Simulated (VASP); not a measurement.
# CuBiSeO: cell size against the level of theory

Aim: relax CuBiSeO at several levels and hold each cell against experiment. The levels: LDA, r2SCAN, r2SCAN + rVV10, r2SCAN + D4, optB86b-vdW and rev-vdW-DF2. The start is a computed cell from the Materials Project.

Calculated with VASP 6.6.1; LDA; plane waves and PAW (Cu, Bi_d, Se, O), in the first sound run; inputs show where later runs differ.

**What experiment says.**

“Investigation of Cu-site disorder in undoped and doped BiCuSeO” (2023, arxiv:2304.00110) reports for BiCuSeO, tetragonal layered, LaFeAsO-type, by powder XRD, Rietveld refinement (undoped polycrystalline powder from solid state reaction, 298 K): lattice constant a (a of tetragonal cell, undoped) 3.928 ± 0.004 Å; lattice constant c (c of tetragonal cell, undoped) 8.931 ± 0.009 Å.

## 1. Set-up

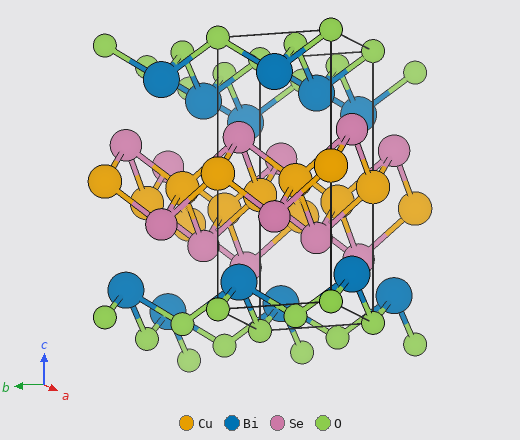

The cell as given, from a free direction (copper orange, bismuth blue, selenium pink, oxygen green). 2×2×1 cells are drawn. Some periodic images of atoms are drawn too.

Structure file:

```xyz
8
Lattice="3.9497 0.0000 0.0000 0.0000 3.9497 0.0000 0.0000 0.0000 9.0675" Properties=species:S:1:pos:R:3 pbc="T T T"
Cu    0.0000    0.0000    4.5338
Cu    1.9749    1.9749    4.5338
Bi    0.0000    1.9749    7.7997
Bi    1.9749    0.0000    1.2678
Se    1.9749    0.0000    6.1008
Se    0.0000    1.9749    2.9667
O     1.9749    1.9749    0.0000
O     0.0000    0.0000    0.0000
```

## 2. Relaxation with LDA

The start need not lie at this functional's minimum. ISIF = 3 frees volume, shape and positions, and EDIFFG sets the threshold on forces and stress at which the search stops. LDA, the lowest rung, knows the local density alone.

INCAR reads:

```
SYSTEM = CuBiSeO
PREC = Accurate
ENCUT = 560
EDIFF = 1E-06
NELM = 100
ISMEAR = -1
SIGMA = 0.05
LREAL = .FALSE.
ALGO = Normal
GGA = CA
NBANDS = 47
LASPH = .TRUE.
LORBIT = 11
LWAVE = .FALSE.
LCHARG = .FALSE.
KPAR = 4
NCORE = 2
IBRION = 2
NSW = 60
ISIF = 3
EDIFFG = -0.01
```

POSCAR reads:

```
CuBiSeO
1.0
    3.9497130000      0.0000000000      0.0000000000
    0.0000000000      3.9497130000      0.0000000000
    0.0000000000      0.0000000000      9.0675050000
Cu Bi Se O
2 2 2 2
Direct
    0.0000000000      0.0000000000      0.5000000000
    0.5000000000      0.5000000000      0.5000000000
    0.0000000000      0.5000000000      0.8601790000
    0.5000000000      0.0000000000      0.1398210000
    0.5000000000      0.0000000000      0.6728240000
    0.0000000000      0.5000000000      0.3271760000
    0.5000000000      0.5000000000      0.0000000000
    0.0000000000      0.0000000000      0.0000000000
```

KPOINTS reads:

```
Automatic mesh
0
Gamma
5 5 2
0 0 0
```

Potentials, in the order of the species: Cu, Bi_d, Se and O (PBE family, release 64).

Command:

```bash
$ mpirun -np 8 vasp_std
```

The log of the run:

```text
[banner, memory and clock lines left out]
running    8 mpi-ranks, on    1 nodes
 distrk:  each k-point on    2 cores,    4 groups
 distr:  one band on    2 cores,    1 groups

 POSCAR found type information on POSCAR CuBiSeO
 POSCAR found :  4 types and       8 ions
|                                                                             |
|               ----> ADVICE to this user running VASP <----                  |
|                                                                             |
|     You enforced a specific xc type in the INCAR file but a different       |
|     [... a line on the potential file left out ...]
|     I HOPE YOU KNOW WHAT YOU ARE DOING!                                     |
|                                                                             |

 LDA part: xc-table for (Slater(with rela. corr.)+CA(PZ))
 , standard interpolation
 POSCAR, INCAR and KPOINTS ok, starting setup
 FFT: planning ... GRIDC
 FFT: planning ... GRID_SOFT
 FFT: planning ... GRID
 WAVECAR not read
 entering main loop
       N       E                     dE             d eps       ncg     rms          rms(c)
DAV:   1     0.910881308667E+03    0.91088E+03   -0.36893E+04  1128   0.218E+03
DAV:   2     0.116777651172E+03   -0.79410E+03   -0.76467E+03  1135   0.565E+02
DAV:   3    -0.365539270342E+02   -0.15333E+03   -0.14659E+03  1513   0.242E+02
DAV:   4    -0.489201598716E+02   -0.12366E+02   -0.12164E+02  1577   0.697E+01
DAV:   5    -0.492896353778E+02   -0.36948E+00   -0.36852E+00  1724   0.138E+01    0.158E+01
DAV:   6    -0.463902311112E+02    0.28994E+01   -0.50213E+01  1658   0.102E+02    0.107E+01
DAV:   7    -0.437714795335E+02    0.26188E+01   -0.13652E+01  1520   0.721E+01    0.387E+00
DAV:   8    -0.438380063754E+02   -0.66527E-01   -0.27456E+00  1768   0.108E+01    0.176E+00
DAV:   9    -0.438027618660E+02    0.35245E-01   -0.13217E-01  1623   0.338E+00    0.328E-01
DAV:  10    -0.438031804912E+02   -0.41863E-03   -0.31255E-02  1579   0.238E+00    0.295E-01
DAV:  11    -0.438021110544E+02    0.10694E-02   -0.10521E-02  1842   0.180E+00    0.867E-02
DAV:  12    -0.438021442875E+02   -0.33233E-04   -0.16391E-03  1521   0.674E-01    0.582E-02
DAV:  13    -0.438020822974E+02    0.61990E-04   -0.43059E-04  1712   0.316E-01    0.125E-02
DAV:  14    -0.438020842902E+02   -0.19928E-05   -0.53072E-05  1707   0.566E-02    0.860E-03
DAV:  15    -0.438020840039E+02    0.28634E-06   -0.62903E-06  1424   0.170E-02
   1 F= -.43802084E+02 E0= -.43798847E+02  d E =-.438021E+02
 curvature:   0.00 expect dE= 0.000E+00 dE for cont linesearch  0.000E+00
 trial: gam= 0.00000 g(F)=  0.221E-01 g(S)=  0.620E+00 ort = 0.000E+00 (trialstep = 0.100E+01)
 search vector abs. value=  0.642E+00
 bond charge predicted
       N       E                     dE             d eps       ncg     rms          rms(c)
DAV:   1    -0.568388195148E+02   -0.13037E+02   -0.23776E+02  1384   0.189E+02    0.346E+01
DAV:   2    -0.637379547373E+02   -0.68991E+01   -0.31932E+02  1443   0.249E+02    0.219E+01
DAV:   3    -0.453415684616E+02    0.18396E+02   -0.60796E+01  1564   0.116E+02    0.733E+00
DAV:   4    -0.439525221479E+02    0.13890E+01   -0.21107E+01  1681   0.960E+01    0.595E+00
DAV:   5    -0.438630931098E+02    0.89429E-01   -0.62541E+00  1636   0.284E+01    0.193E+00
DAV:   6    -0.438852809780E+02   -0.22188E-01   -0.37551E-01  1737   0.432E+00    0.155E+00
DAV:   7    -0.438879139243E+02   -0.26329E-02   -0.66136E-01  1705   0.147E+01    0.135E+00
DAV:   8    -0.438489819591E+02    0.38932E-01   -0.13115E-01  1705   0.606E+00    0.304E-01
DAV:   9    -0.438473527661E+02    0.16292E-02   -0.11727E-02  1824   0.122E+00    0.806E-02
DAV:  10    -0.438474148297E+02   -0.62064E-04   -0.20956E-03  1617   0.363E-01    0.704E-02
DAV:  11    -0.438473614273E+02    0.53402E-04   -0.53937E-04  1632   0.297E-01    0.352E-02
DAV:  12    -0.438473437859E+02    0.17641E-04   -0.70291E-05  1298   0.443E-02    0.123E-02
DAV:  13    -0.438473423781E+02    0.14078E-05   -0.14158E-05  1626   0.286E-02    0.348E-03
DAV:  14    -0.438473422432E+02    0.13489E-06   -0.69020E-07   711   0.116E-02
   2 F= -.43847342E+02 E0= -.43845121E+02  d E =-.452582E-01
[... from here on, the cycles between the ionic steps are left out ...]
   3 F= -.43985871E+02 E0= -.43983316E+02  d E =-.183787E+00
   4 F= -.43985850E+02 E0= -.43983303E+02  d E =-.183766E+00
   5 F= -.44002424E+02 E0= -.44001166E+02  d E =-.165733E-01
   6 F= -.44005375E+02 E0= -.44004669E+02  d E =-.195242E-01
   7 F= -.44005384E+02 E0= -.44004657E+02  d E =-.195335E-01
   8 F= -.44006197E+02 E0= -.44005441E+02  d E =-.813156E-03
   9 F= -.44006212E+02 E0= -.44005441E+02  d E =-.828199E-03
  10 F= -.44006603E+02 E0= -.44005801E+02  d E =-.390518E-03
  11 F= -.44006941E+02 E0= -.44006077E+02  d E =-.728897E-03
  12 F= -.44007080E+02 E0= -.44006227E+02  d E =-.139355E-03
  13 F= -.44007084E+02 E0= -.44006240E+02  d E =-.143415E-03
  14 F= -.44007093E+02 E0= -.44006247E+02  d E =-.152200E-03
  15 F= -.44007093E+02 E0= -.44006245E+02  d E =-.152264E-03
  16 F= -.44007094E+02 E0= -.44006246E+02  d E =-.153234E-03
  17 F= -.44007094E+02 E0= -.44006247E+02  d E =-.153113E-03
  18 F= -.44007094E+02 E0= -.44006251E+02  d E =-.153270E-03
  19 F= -.44007078E+02 E0= -.44006233E+02  d E =0.163828E-04
 trial-energy change:    0.000016  1 .order   -0.000016   -0.000080    0.000047
 step:   0.2910(harm=  0.2910)  dis= 0.00022  next Energy=   -44.007119 (dE=-0.252E-04)
 bond charge predicted
       N       E                     dE             d eps       ncg     rms          rms(c)
DAV:   1    -0.440071591233E+02   -0.80986E-04   -0.17975E-03  1392   0.548E-01    0.620E-02
DAV:   2    -0.440071202581E+02    0.38865E-04   -0.61859E-04  1344   0.429E-01    0.300E-02
DAV:   3    -0.440070962177E+02    0.24040E-04   -0.17042E-04  1544   0.255E-01    0.148E-02
DAV:   4    -0.440070924987E+02    0.37189E-05   -0.10998E-05  1574   0.530E-02    0.564E-03
DAV:   5    -0.440070920289E+02    0.46985E-06   -0.15371E-06   633   0.168E-02
  20 F= -.44007092E+02 E0= -.44006245E+02  d E =0.225112E-05
 curvature:  -0.15 expect dE=-0.961E-05 dE for cont linesearch -0.426E-05
 trial: gam= 0.00000 g(F)=  0.912E-05 g(S)=  0.569E-04 ort =-0.711E-04 (trialstep = 0.428E+00)
 search vector abs. value=  0.661E-04
 reached required accuracy - stopping structural energy minimisation
```

It took 2.2 min on 8 MPI ranks of Intel Xeon Platinum 8259CL at 2.50GHz (Skylake/Cascade Lake), shared host; peak memory 1.6 GiB; 17 min of CPU time.

Lines that name or quote the potential files are left out of all logs, and their timing lines are given in words.

Parts of OUTCAR (step 2):

```text
ion  position               nearest neighbor table
   1  0.000  0.000  0.500-   5 2.52   6 2.52   6 2.52   5 2.52   2 2.79   2 2.79   2 2.79   2 2.79

  LATTYP: Found a simple tetragonal cell.
 ALAT       =     3.9497130000
 C/A-ratio  =     2.2957376903

 Subroutine GETGRP returns: Found 16 space group operations
 (whereof  8 operations were pure point group operations)

The static configuration has the point symmetry D_2d.
 The point group associated with its full space group is D_4h.

 Found     12 irreducible k-points:

   k-points           NKPTS =     12   k-points in BZ     NKDIM =     12   number of bands    NBANDS=     47

   dimension x,y,z NGX =    30 NGY =   30 NGZ =   70
   dimension x,y,z NGXF=    60 NGYF=   60 NGZF=  140

   ENCUT  =  560.0 eV  41.16 Ry    6.42 a.u.   7.62  7.62 17.50*2*pi/ulx,y,z

   NELECT =      76.0000    total number of electrons

 k-points in reciprocal lattice and weights: Automatic mesh
   0.00000000  0.00000000  0.00000000       0.020
   0.20000000  0.00000000  0.00000000       0.080
   0.40000000  0.00000000  0.00000000       0.080
   0.20000000  0.20000000  0.00000000       0.080
   0.40000000  0.20000000  0.00000000       0.160
   0.40000000  0.40000000  0.00000000       0.080
   0.00000000  0.00000000  0.50000000       0.020
   0.20000000  0.00000000  0.50000000       0.080
   0.40000000  0.00000000  0.50000000       0.080
   0.20000000  0.20000000  0.50000000       0.080
   0.40000000  0.20000000  0.50000000       0.160
   0.40000000  0.40000000  0.50000000       0.080

 average (electrostatic) potential at core
       1 -62.7628       2 -62.7628       3-104.0552       4-104.0552       5 -50.6538
       6 -50.6538       7 -68.3111       8 -68.3111

 E-fermi :   7.5482

 k-point     1 :       0.0000    0.0000    0.0000
  band No.  band energies     occupation
    ...
     34       5.7674      2.00000
     35       5.9682      2.00000
     36       6.4922      2.00000
     37       6.8705      2.00000
     38       6.8705      2.00000
     39       7.8056      0.01155
     40       8.3561      0.00000
     41      10.7052      0.00000
     42      10.7052      0.00000
     43      10.7650      0.00000
    ...

 k-point     2 :       0.2000    0.0000    0.0000
  band No.  band energies     occupation
    ...
     34       5.5202      2.00000
     35       6.2663      2.00000
     36       6.6638      2.00000
     37       6.9068      1.99999
     38       7.0178      1.99995
     39       8.8212      0.00000
     40       9.1278      0.00000
     41       9.5007      0.00000
     42      10.2827      0.00000
     43      10.4614      0.00000
    ...

 k-point     3 :       0.4000    0.0000    0.0000
  band No.  band energies     occupation
    ...
     34       5.1483      2.00000
     35       6.5843      2.00000
     36       6.7933      2.00000
     37       6.7984      2.00000
     38       7.1757      1.99884
     39       8.9368      0.00000
     40       9.6450      0.00000
     41      10.1776      0.00000
     42      10.4768      0.00000
     43      10.7446      0.00000
    ...

  Total       -0.0452605     -0.0452605     -0.0731057      0.0000000     -0.0000000      0.0000000
  in kB       -0.5504715     -0.5504715     -0.8891326      0.0000000     -0.0000000      0.0000000
  external PRESSURE =      -0.6633586 kB  Pullay stress =       0.0000000 kB

  energy-cutoff  :      560.00
  volume of cell :      131.73
      direct lattice vectors                 reciprocal lattice vectors
     3.867049488  0.000000000  0.000000000     0.258595087 -0.000000000 -0.000000000
    -0.000000000  3.867049488 -0.000000000     0.000000000  0.258595087 -0.000000000
     0.000000000  0.000000000  8.809187146    -0.000000000  0.000000000  0.113517852

 POSITION                                       TOTAL-FORCE (eV/Angst)
 -----------------------------------------------------------------------------------
      0.00000      0.00000      4.40459        -0.000000     -0.000000      0.000000
      1.93352      1.93352      4.40459         0.000000     -0.000000      0.000000
      0.00000      1.93352      7.54980        -0.000000     -0.000000     -0.006699
      1.93352      0.00000      1.25939         0.000000      0.000000      0.006699
      1.93352      0.00000      5.92893        -0.000000     -0.000000     -0.007047
      0.00000      1.93352      2.88025         0.000000      0.000000      0.007047
      1.93352      1.93352      0.00000         0.000000      0.000000      0.000000
      0.00000      0.00000      0.00000         0.000000     -0.000000      0.000000
 -----------------------------------------------------------------------------------
    total drift:                                0.000000      0.000000      0.000000

  FREE ENERGIE OF THE ION-ELECTRON SYSTEM (eV)
  ---------------------------------------------------
  free  energy   TOTEN  =       -44.0070920289 eV

  energy  without entropy=      -44.0053986043  energy(sigma->0) =      -44.00624532

 reached required accuracy - stopping structural energy minimisation

 total charge
# of ion       s       p       d       tot
------------------------------------------
    1        0.372   0.358   9.287  10.016
    2        0.372   0.358   9.287  10.016
    3        1.631   0.922  10.028  12.580
    4        1.631   0.922  10.028  12.580
    5        1.448   2.373   0.058   3.878
    6        1.448   2.373   0.058   3.878
    7        1.565   3.395   0.000   4.960
    8        1.565   3.395   0.000   4.960
--------------------------------------------------
tot         10.030  14.095  38.744  62.869

[... 3 further parts left out ...]
```

CONTCAR:

```
CuBiSeO
   1.00000000000000
     3.8670494876361188    0.0000000000000000    0.0000000000000000
    -0.0000000000000000    3.8670494876361188   -0.0000000000000000
     0.0000000000000000    0.0000000000000000    8.8091871463181466
  Cu              Bi              Se              O
     2     2     2     2
Direct
     0.0000000000000000    0.0000000000000000    0.5000000000000000
     0.5000000000000000    0.5000000000000000    0.5000000000000000
     0.0000000000000000    0.5000000000000000    0.8570369796621102
     0.5000000000000000    0.0000000000000000    0.1429630203378897
     0.5000000000000000    0.0000000000000000    0.6730398175500977
     0.0000000000000000    0.5000000000000000    0.3269601824499024
     0.5000000000000000    0.5000000000000000    0.0000000000000000
     0.0000000000000000    0.0000000000000000    0.0000000000000000
```

This run has no spin polarisation, although Cu can carry a moment. The gap is read on the k-mesh alone, so it is an upper bound where the band edges lie off the mesh. The PAW data sets were made with PBE, though LDA sets exist; this is a small mismatch. The run keeps the 16 symmetry operations of its start, so it cannot find a distortion of lower symmetry.

Step by step:

| step | energy less that of the first step (eV) | largest force (eV/Å) | pressure (GPa) | volume (Å³) |
| --- | --- | --- | --- | --- |
| 1 | 0.0000 | 0.3558 | -6.62 | 141.46 |
| 2 | -0.0453 | 1.3447 | 6.60 | 127.01 |
| 3 | -0.1838 | 0.4965 | -0.31 | 133.41 |
| 4 | -0.1838 | 0.5163 | -0.16 | 133.25 |
| 5 | -0.2003 | 0.2114 | 0.02 | 132.32 |
| 6 | -0.2033 | 0.0576 | 0.08 | 131.71 |
| 7 | -0.2033 | 0.0576 | 0.14 | 131.74 |
| 8 | -0.2041 | 0.0273 | -0.15 | 132.00 |
| 9 | -0.2041 | 0.0448 | -0.36 | 132.13 |
| 10 | -0.2045 | 0.0309 | -0.29 | 132.04 |
| 11 | -0.2049 | 0.0244 | -0.19 | 131.88 |
| 12 | -0.2050 | 0.0115 | -0.09 | 131.74 |
| 13 | -0.2050 | 0.0199 | 0.04 | 131.63 |
| 14 | -0.2050 | 0.0157 | 0.02 | 131.67 |
| 15 | -0.2050 | 0.0127 | -0.01 | 131.70 |
| 16 | -0.2050 | 0.0143 | -0.02 | 131.69 |
| 17 | -0.2050 | 0.0154 | -0.01 | 131.68 |
| 18 | -0.2050 | 0.0159 | 0.11 | 131.67 |
| 19 | -0.2050 | 0.0082 | -0.08 | 131.77 |
| 20 | -0.2050 | 0.0070 | -0.07 | 131.73 |

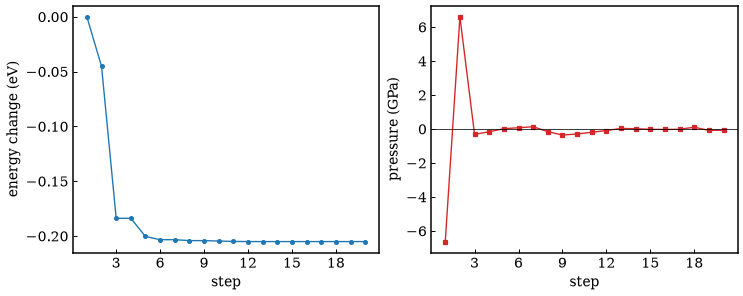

Energy and pressure along the relaxation.

```csv
"conventional cell, symmetrised",before,after,change
a (Å),3.950,3.867,-2.1 %
b (Å),3.950,3.867,-2.1 %
c (Å),9.068,8.809,-2.8 %
volume (Å³/atom),17.68,16.47,-6.9 %
```

The atoms that moved most (Å, as changes of fractional coordinates times the final cell):

```
atom     dx     dy      dz  length
 Bi3  0.000  0.000  -0.028   0.028
 Bi4  0.000  0.000   0.028   0.028
```

Final coordinates:

```xyz
8
Lattice="3.8670 0.0000 0.0000 0.0000 3.8670 0.0000 0.0000 0.0000 8.8092" Properties=species:S:1:pos:R:3 pbc="T T T"
Cu    0.0000    0.0000    4.4046
Cu    1.9335    1.9335    4.4046
Bi    0.0000    1.9335    7.5498
Bi    1.9335    0.0000    1.2594
Se    1.9335    0.0000    5.9289
Se    0.0000    1.9335    2.8803
O     1.9335    1.9335    0.0000
O     0.0000    0.0000    0.0000
```

A gap read on the k-mesh alone can miss the band edges.

Numbers from this step:

| Item | Value |
| --- | --- |
| electrons | 76 |
| bands | 47 |
| irreducible k-points | 12 |
| symmetry operations | 16 |
| free energy (TOTEN) | -44.01 eV |
| energy at zero smearing | -44.01 eV |
| Fermi energy | 7.548 eV |
| pressure | -0.06634 GPa |
| metallic | no |
| valence top at k | 0.2, 0.2, 0 |
| conduction bottom at k | 0, 0, 0.5 |
| least direct gap at k | 0, 0, 0.5 |
| SCF cycles over all ionic steps | 140 |
| gap on the k-mesh | 0.3499 eV |
| least direct gap on the k-mesh | 0.4083 eV |

It ends with a largest force of 0.007 eV/Å and a pressure of -0.07 GPa. The conventional cell has a = 3.867 and c = 8.809 Å.

(Part 1 of 3 ends here.)

[Lines on the potential files, build, host, timing and source positions are cut from VASP's logs without a mark.]

[Logs are printed without paths, hosts, clocks, repeated set-up lines and the standing remarks that a program may print on its own settings, such as how far it seeks lower states.]

[Hosts, paths, dates, database ids (printed as entryN), source tags and the programs' standing remarks are cut or masked in the printed files.]

[A measured line is paired with the nearest computed mode of its activity, which favours agreement.]

[In band tables of VASP the shares of atoms and orbitals are scaled to a sum of 1 inside the atoms' spheres.]
